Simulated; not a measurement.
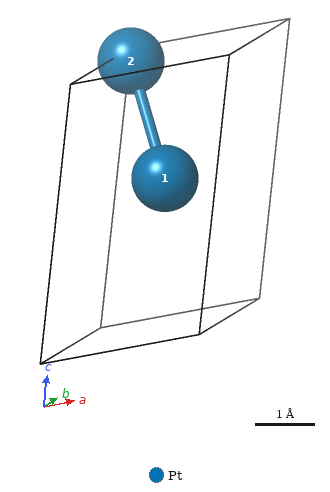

Figure 1. The input geometry (ball-and-stick view of the cell of the calculation, set on other vectors, seen slightly off an axis; atoms are numbered from 1 in the order of the input). An atom can appear more than once, as a periodic image. Near neighbours in the periodic cell (some may lie outside the picture): Pt has 1 Pt at 2.19 Å.

## Geometry relaxation of Pt (part 1 of 2)

System: Pt (P-1, 2 atoms in the cell).
Method: DFT PBEsol, scalar-relativistic, plane waves, PAW, no spin polarisation.

The structure derives from an entry of the Crystallography Open Database. It belongs to a series of runs on one base structure; here: a zone-boundary wave of random shape, sigma 0.4 A; relaxed back. Figures and captions count atoms from 1; the log counts them from 0 in places.

**Log**
```
Engine: dft, aarch64-unknown-linux-gnu
Pseudopotentials: kind: paw
Pseudopotential: Pt, paw, valence charge 18, recommended cutoff 420 eV (normal), Pt.paw
Functional definition: PBEsol
  exchange = pbesol_x
  correlation = pbesol_c
Crystal: 2 atoms, lattice volume = 30.073 Å³
Basis set: ecut = 420 eV, 585 PW (Γ), exchange–correlation on 40×40×72 points (8 copies of the dense FFT grid, shifted against one another)
Bands: 22, of which v1, the nominal top of the filled ones, is band 18 counted from 1 (17 counted from 0)
Symmetry: 2 space group operations
Space group: P-1 (ITA 2), of the structure as read, at distance tolerance 3.1e-5 Å
k-points: 1012 of 2016
Non-local potential: Pt, projectors of the file, l = 0: 3, l = 1: 2, l = 2: 2, l = 3: 1
PAW form: soft (Blöchl's): semilocal exchange-correlation on the pseudo side does not see the compensation charge
PAW frozen core: Pt, regenerated for the run's functional, and the local potential with it (the file was generated under x = pbe(κ = 0.804, μ = 0.2195149727645171), c = pbe(β = 0.06672455060314922))
PAW one-centre angular grid: Pt, 590 points (default); XC on 64 Gauss nodes
Initial density: superposition of atomic densities (neutral atoms: chi_scale 0, normalization atom), corrected by the library's trained network
Initial wavefunctions: pseudopotential atomic-orbital guess
Functional: x = pbesol(κ = 0.804, μ = 0.12345679012345678), c = pbesol(β = 0.046)
SCF iter   1: F=—  HF=-24765.802226 eV  |F-HF|=—  |Δ(HF+E_count)|=         —  Δρ=9.27e-3  dr2=1.25e-2  ethr=1.77e-3  ⟨swp⟩=5.5  Hψ=92810  notcnv=0
preconditioner: auto → Kerker (q_TF=auto, 2.811 Å⁻¹)  [metal: Δε(μ)=0.001 eV  Ē_g=9.758 eV  σ=0.150 eV  W_gap=0.00  n_scr=16 (ndim 8)  ℏωp=30.3 eV  f_vac=0.000  D(μ)=2.97/eV (n_scr^D=36)]
SCF iter   2: F=—  HF=-24765.799267 eV  |F-HF|=—  |Δ(HF+E_count)|=   2.96e-3  Δρ=4.80e-3  dr2=3.59e-3  ethr=3.48e-5  ⟨swp⟩=1.5  Hψ=32337  notcnv=0
SCF iter   3: F=—  HF=-24765.798141 eV  |F-HF|=—  |Δ(HF+E_count)|=   1.13e-3  Δρ=5.69e-4  dr2=5.12e-5  ethr=9.96e-6  ⟨swp⟩=2.0  Hψ=31879  notcnv=0
SCF iter   4: F=—  HF=-24765.798142 eV  |F-HF|=—  |Δ(HF+E_count)|=   1.21e-6  Δρ=1.25e-4  dr2=3.83e-6  ethr=1.42e-7  ⟨swp⟩=2.3  Hψ=37819  notcnv=0
SCF iter   5: F=—  HF=-24765.798142 eV  |F-HF|=—  |Δ(HF+E_count)|=   4.15e-7  Δρ=2.93e-5  dr2=1.77e-7  ethr=1.07e-8  ⟨swp⟩=2.7  Hψ=32448  notcnv=0
SCF iter   6: F=-24765.798142 eV  HF=-24765.798142 eV  |F-HF|=1.43e-9  |Δ(HF+E_count)|=   1.86e-8  Δρ=5.77e-6  dr2=8.06e-9  ethr=2.78e-10  ⟨swp⟩=4.4  Hψ=78251  notcnv=0
SCF 1 converged in 6 iterations: F = -24765.798142 eV  dr2 = 8.06e-9
  greatest PAW one-centre occupation: 1.000 electrons in one spin orbital (limit 2), on the Pt atom at site 1 (counted from 0), in its partial waves of l = 0
relax step   1: F+E_penalty+E_count = -24765.79814177 eV  Δ(F+E_penalty+E_count) = +0.000e0 eV  max|allowed force component| = 6.979e0 eV/Å  Δτ_max = 0.0000 Å  P = +36.833 GPa  Ω = 30.073 Å³  (6 SCF iters, dr2 threshold 1.00e-7 eV, accepted)
Crystal: 2 atoms, lattice volume = 30.843 Å³
Basis set: ecut = 420 eV, 609 PW (Γ), exchange–correlation on 40×40×72 points (8 copies of the dense FFT grid, shifted against one another)
Initial density: handed on by an earlier stage of this run
Initial wavefunctions: those handed on with the density
iter 1 solved again at ethr=3.08e-4 eV; its pass at ethr=3.10e-3 eV (dr2=1.11e-1 eV) is discarded
SCF iter   1: F=—  HF=-24767.451826 eV  |F-HF|=—  |Δ(HF+E_count)|=         —  Δρ=3.83e-2  dr2=1.10e-1  ethr=3.08e-4  ⟨swp⟩=1.0  Hψ=123100  notcnv=0
preconditioner: auto → Kerker (q_TF=auto, 2.800 Å⁻¹)  [metal: Δε(μ)=0.001 eV  Ē_g=9.284 eV  σ=0.150 eV  W_gap=0.00  n_scr=16 (ndim 8)  ℏωp=29.9 eV  f_vac=0.000  D(μ)=3.50/eV (n_scr^D=44)]
SCF iter   2: F=—  HF=-24767.438295 eV  |F-HF|=—  |Δ(HF+E_count)|=   1.35e-2  Δρ=1.98e-2  dr2=3.05e-2  ethr=3.07e-4  ⟨swp⟩=1.0  Hψ=22264  notcnv=0
SCF iter   3: F=—  HF=-24767.433722 eV  |F-HF|=—  |Δ(HF+E_count)|=   4.57e-3  Δρ=1.66e-3  dr2=4.43e-4  ethr=8.46e-5  ⟨swp⟩=2.1  Hψ=40647  notcnv=0
SCF iter   4: F=—  HF=-24767.433692 eV  |F-HF|=—  |Δ(HF+E_count)|=   2.99e-5  Δρ=2.45e-4  dr2=2.49e-5  ethr=1.23e-6  ⟨swp⟩=2.2  Hψ=32712  notcnv=0
SCF iter   5: F=—  HF=-24767.433688 eV  |F-HF|=—  |Δ(HF+E_count)|=   4.09e-6  Δρ=6.84e-5  dr2=2.38e-6  ethr=6.92e-8  ⟨swp⟩=2.5  Hψ=33073  notcnv=0
SCF iter   6: F=-24767.433688 eV  HF=-24767.433688 eV  |F-HF|=1.46e-8  |Δ(HF+E_count)|=   4.98e-7  Δρ=1.63e-5  dr2=5.84e-8  ethr=5.56e-10  ⟨swp⟩=2.9  Hψ=82368  notcnv=0
SCF 2 converged in 6 iterations: F = -24767.433688 eV  dr2 = 5.84e-8
relax step   2: F+E_penalty+E_count = -24767.43368751 eV  Δ(F+E_penalty+E_count) = -1.636e0 eV  max|allowed force component| = 7.011e-1 eV/Å  Δτ_max = 0.1946 Å  P = -2.079 GPa  Ω = 30.843 Å³  energy of the carried Pulay correction = -3.513e-4 eV  (6 SCF iters, dr2 threshold 2.00e-7 eV, accepted)
Crystal: 2 atoms, lattice volume = 30.429 Å³
Basis set: ecut = 420 eV, 601 PW (Γ), exchange–correlation on 40×40×72 points (8 copies of the dense FFT grid, shifted against one another)
iter 1 solved again at ethr=4.71e-4 eV; its pass at ethr=3.10e-3 eV (dr2=1.69e-1 eV) is discarded
SCF iter   1: F=—  HF=-24767.695184 eV  |F-HF|=—  |Δ(HF+E_count)|=         —  Δρ=3.50e-2  dr2=1.69e-1  ethr=4.71e-4  ⟨swp⟩=1.0  Hψ=123045  notcnv=0
preconditioner: auto → Kerker (q_TF=auto, 2.806 Å⁻¹)  [metal: Δε(μ)=0.001 eV  Ē_g=9.405 eV  σ=0.150 eV  W_gap=0.00  n_scr=14 (ndim 8)  ℏωp=30.1 eV  f_vac=0.000  D(μ)=3.31/eV (n_scr^D=38)]
SCF iter   2: F=—  HF=-24767.658270 eV  |F-HF|=—  |Δ(HF+E_count)|=   3.69e-2  Δρ=1.94e-2  dr2=5.65e-2  ethr=4.69e-4  ⟨swp⟩=1.0  Hψ=22264  notcnv=0
SCF iter   3: F=—  HF=-24767.639639 eV  |F-HF|=—  |Δ(HF+E_count)|=   1.86e-2  Δρ=1.72e-3  dr2=4.27e-4  ethr=1.57e-4  ⟨swp⟩=2.0  Hψ=32342  notcnv=0
SCF iter   4: F=—  HF=-24767.639665 eV  |F-HF|=—  |Δ(HF+E_count)|=   2.64e-5  Δρ=2.84e-4  dr2=9.36e-6  ethr=1.19e-6  ⟨swp⟩=2.7  Hψ=40768  notcnv=0
SCF iter   5: F=—  HF=-24767.639664 eV  |F-HF|=—  |Δ(HF+E_count)|=   9.19e-7  Δρ=6.06e-5  dr2=7.08e-7  ethr=2.60e-8  ⟨swp⟩=2.1  Hψ=39388  notcnv=0
SCF iter   6: F=-24767.639664 eV  HF=-24767.639664 eV  |F-HF|=4.37e-9  |Δ(HF+E_count)|=   4.20e-8  Δρ=1.17e-5  dr2=2.69e-8  ethr=5.56e-10  ⟨swp⟩=5.1  Hψ=89276  notcnv=0
SCF 3 converged in 6 iterations: F = -24767.639664 eV  dr2 = 2.69e-8
relax step   3: F+E_penalty+E_count = -24767.63966409 eV  Δ(F+E_penalty+E_count) = -2.060e-1 eV  max|allowed force component| = 8.106e-2 eV/Å  Δτ_max = 0.2000 Å  P = -2.495 GPa  Ω = 30.429 Å³  energy of the carried Pulay correction = -1.635e-4 eV  (6 SCF iters, dr2 threshold 2.00e-7 eV, accepted)
Crystal: 2 atoms, lattice volume = 30.232 Å³
Basis set: ecut = 420 eV, 587 PW (Γ), exchange–correlation on 40×40×72 points (8 copies of the dense FFT grid, shifted against one another)
iter 1 solved again at ethr=4.89e-5 eV; its pass at ethr=3.10e-3 eV (dr2=1.76e-2 eV) is discarded
SCF iter   1: F=—  HF=-24767.665743 eV  |F-HF|=—  |Δ(HF+E_count)|=         —  Δρ=1.33e-2  dr2=1.59e-2  ethr=4.89e-5  ⟨swp⟩=2.4  Hψ=122346  notcnv=0
preconditioner: auto → Kerker (q_TF=auto, 2.809 Å⁻¹)  [metal: Δε(μ)=0.001 eV  Ē_g=9.498 eV  σ=0.150 eV  W_gap=0.00  n_scr=16 (ndim 8)  ℏωp=30.2 eV  f_vac=0.000  D(μ)=3.54/eV (n_scr^D=48)]
SCF iter   2: F=—  HF=-24767.662045 eV  |F-HF|=—  |Δ(HF+E_count)|=   3.70e-3  Δρ=6.24e-3  dr2=3.59e-3  ethr=4.43e-5  ⟨swp⟩=1.0  Hψ=22264  notcnv=0
SCF iter   3: F=—  HF=-24767.660982 eV  |F-HF|=—  |Δ(HF+E_count)|=   1.06e-3  Δρ=7.52e-4  dr2=7.06e-5  ethr=9.97e-6  ⟨swp⟩=1.9  Hψ=34969  notcnv=0
SCF iter   4: F=—  HF=-24767.660969 eV  |F-HF|=—  |Δ(HF+E_count)|=   1.29e-5  Δρ=7.55e-5  dr2=6.01e-7  ethr=1.96e-7  ⟨swp⟩=2.1  Hψ=33440  notcnv=0
iter 5 did not close the SCF: its close was put off for the readings that it lacked (scf_convergence_deferred on its scf_iter line)
SCF iter   5: F=-24767.660969 eV  HF=-24767.660969 eV  |F-HF|=4.53e-9  |Δ(HF+E_count)|=   1.25e-7  Δρ=1.31e-5  dr2=3.07e-8  ethr=1.67e-9  ⟨swp⟩=2.3  Hψ=40431  notcnv=0
SCF iter   6: F=-24767.660969 eV  HF=-24767.660969 eV  |F-HF|=3.35e-10  |Δ(HF+E_count)|=  6.18e-11  Δρ=2.96e-6  dr2=1.80e-9  ethr=8.51e-11  ⟨swp⟩=2.0  Hψ=67684  notcnv=0
SCF 4 converged in 6 iterations: F = -24767.660969 eV  dr2 = 1.80e-9
relax step   4: F+E_penalty+E_count = -24767.66096933 eV  Δ(F+E_penalty+E_count) = -2.131e-2 eV  max|allowed force component| = 2.198e-3 eV/Å  Δτ_max = 0.0275 Å  P = -1.304 GPa  Ω = 30.232 Å³  energy of the carried Pulay correction = -7.314e-5 eV  (6 SCF iters, dr2 threshold 2.00e-7 eV, accepted)
Crystal: 2 atoms, lattice volume = 30.088 Å³
Basis set: ecut = 420 eV, 589 PW (Γ), exchange–correlation on 40×40×72 points (8 copies of the dense FFT grid, shifted against one another)
iter 1 solved again at ethr=2.66e-6 eV; its pass at ethr=3.10e-3 eV (dr2=9.57e-4 eV) is discarded
SCF iter   1: F=—  HF=-24767.664068 eV  |F-HF|=—  |Δ(HF+E_count)|=         —  Δρ=3.37e-3  dr2=9.22e-4  ethr=2.66e-6  ⟨swp⟩=2.1  Hψ=126032  notcnv=0
preconditioner: auto → Kerker (q_TF=auto, 2.811 Å⁻¹)  [metal: Δε(μ)=0.001 eV  Ē_g=9.526 eV  σ=0.150 eV  W_gap=0.00  n_scr=16 (ndim 8)  ℏωp=30.3 eV  f_vac=0.000  D(μ)=3.53/eV (n_scr^D=48)]
SCF iter   2: F=—  HF=-24767.663846 eV  |F-HF|=—  |Δ(HF+E_count)|=   2.22e-4  Δρ=1.56e-3  dr2=1.92e-4  ethr=2.56e-6  ⟨swp⟩=1.0  Hψ=22264  notcnv=0
SCF iter   3: F=—  HF=-24767.663788 eV  |F-HF|=—  |Δ(HF+E_count)|=   5.81e-5  Δρ=1.68e-4  dr2=1.98e-6  ethr=5.33e-7  ⟨swp⟩=2.0  Hψ=39275  notcnv=0
iter 4 did not close the SCF: its close was put off for the readings that it lacked (scf_convergence_deferred on its scf_iter line)
SCF iter   4: F=-24767.663789 eV  HF=-24767.663789 eV  |F-HF|=7.22e-9  |Δ(HF+E_count)|=   4.07e-7  Δρ=1.97e-5  dr2=5.15e-8  ethr=5.50e-9  ⟨swp⟩=1.6  Hψ=31670  notcnv=0
iter 5 did not close the SCF: its close was put off for the readings that it lacked (scf_convergence_deferred on its scf_iter line)
SCF iter   5: F=-24767.663789 eV  HF=-24767.663789 eV  |F-HF|=7.57e-10  |Δ(HF+E_count)|=   2.67e-9  Δρ=3.63e-6  dr2=2.77e-9  ethr=1.43e-10  ⟨swp⟩=1.6  Hψ=30303  notcnv=0
SCF iter   6: F=-24767.663789 eV  HF=-24767.663789 eV  |F-HF|=0.00e0  |Δ(HF+E_count)|=  2.98e-10  Δρ=6.46e-7  dr2=8.94e-11  ethr=7.69e-12  ⟨swp⟩=1.1  Hψ=59217  notcnv=0
SCF 5 converged in 6 iterations: F = -24767.663789 eV  dr2 = 8.94e-11
relax step   5: F+E_penalty+E_count = -24767.66378869 eV  Δ(F+E_penalty+E_count) = -2.819e-3 eV  max|allowed force component| = 3.174e-4 eV/Å  Δτ_max = 0.0004 Å  P = +0.014 GPa  Ω = 30.088 Å³  energy of the carried Pulay correction = -6.582e-6 eV  (6 SCF iters, dr2 threshold 2.00e-7 eV, accepted)
Crystal: 2 atoms, lattice volume = 30.089 Å³
Basis set: ecut = 420 eV, 591 PW (Γ), exchange–correlation on 40×40×72 points (8 copies of the dense FFT grid, shifted against one another)
iter 1 solved again at ethr=6.09e-8 eV; its pass at ethr=3.10e-3 eV (dr2=2.19e-5 eV) is discarded
SCF iter   1: F=—  HF=-24767.663820 eV  |F-HF|=—  |Δ(HF+E_count)|=         —  Δρ=3.35e-4  dr2=7.05e-6  ethr=6.09e-8  ⟨swp⟩=2.3  Hψ=104868  notcnv=0
preconditioner: auto → Kerker (q_TF=auto, 2.811 Å⁻¹)  [metal: Δε(μ)=0.000 eV  Ē_g=9.529 eV  σ=0.150 eV  W_gap=0.00  n_scr=16 (ndim 8)  ℏωp=30.3 eV  f_vac=0.000  D(μ)=3.54/eV (n_scr^D=48)]
SCF iter   2: F=—  HF=-24767.663818 eV  |F-HF|=—  |Δ(HF+E_count)|=   1.82e-6  Δρ=1.65e-4  dr2=1.72e-6  ethr=1.96e-8  ⟨swp⟩=1.0  Hψ=22264  notcnv=0
iter 3 did not close the SCF: its close was put off for the readings that it lacked (scf_convergence_deferred on its scf_iter line)
SCF iter   3: F=-24767.663817 eV  HF=-24767.663817 eV  |F-HF|=1.03e-9  |Δ(HF+E_count)|=   5.35e-7  Δρ=1.12e-5  dr2=1.25e-8  ethr=4.78e-9  ⟨swp⟩=1.0  Hψ=22394  notcnv=0
iter 4 did not close the SCF: its close was put off for the readings that it lacked (scf_convergence_deferred on its scf_iter line)
SCF iter   4: F=-24767.663817 eV  HF=-24767.663817 eV  |F-HF|=2.44e-10  |Δ(HF+E_count)|=   7.89e-9  Δρ=1.93e-6  dr2=7.98e-10  ethr=3.48e-11  ⟨swp⟩=2.0  Hψ=40254  notcnv=0
iter 5 did not close the SCF: its close was put off for the readings that it lacked (scf_convergence_deferred on its scf_iter line)
SCF iter   5: F=-24767.663817 eV  HF=-24767.663817 eV  |F-HF|=7.28e-12  |Δ(HF+E_count)|=  1.67e-10  Δρ=4.25e-7  dr2=1.55e-11  ethr=2.22e-12  ⟨swp⟩=2.4  Hψ=32792  notcnv=0
SCF iter   6: F=-24767.663817 eV  HF=-24767.663817 eV  |F-HF|=3.64e-12  |Δ(HF+E_count)|=    0.00e0  Δρ=4.41e-8  dr2=1.59e-13  ethr=1.00e-12  ⟨swp⟩=1.0  Hψ=48576  notcnv=0
SCF 6 converged in 6 iterations: F = -24767.663817 eV  dr2 = 1.59e-13
relax step   6: F+E_penalty+E_count = -24767.66381747 eV  Δ(F+E_penalty+E_count) = -2.878e-5 eV  max|allowed force component| = 1.784e-4 eV/Å  Δτ_max = 0.0000 Å  P = +0.002 GPa  Ω = 30.089 Å³  energy of the carried Pulay correction = -7.114e-6 eV  (6 SCF iters, dr2 threshold 6.44e-8 eV, accepted)
Initial wavefunctions: pseudopotential atomic-orbital guess (no wavefunctions were taken with the density)
iter 1 solved again at ethr=6.01e-9 eV; its pass at ethr=3.10e-3 eV (dr2=2.16e-6 eV) is discarded
```

Run time: the PBEsol cell relaxation behind this (2 atoms in its input) needed 99 s of wall time on 2 threads of Arm Neoverse V2, with a peak memory of 0.78 GiB. Launch command: `dft run input.yaml --threads 2 --pin off --max-ram 5120MiB --backend cpu --events-out ev --progress --plain --runs-dir out`. The host was shared with other jobs. The program was a development build.
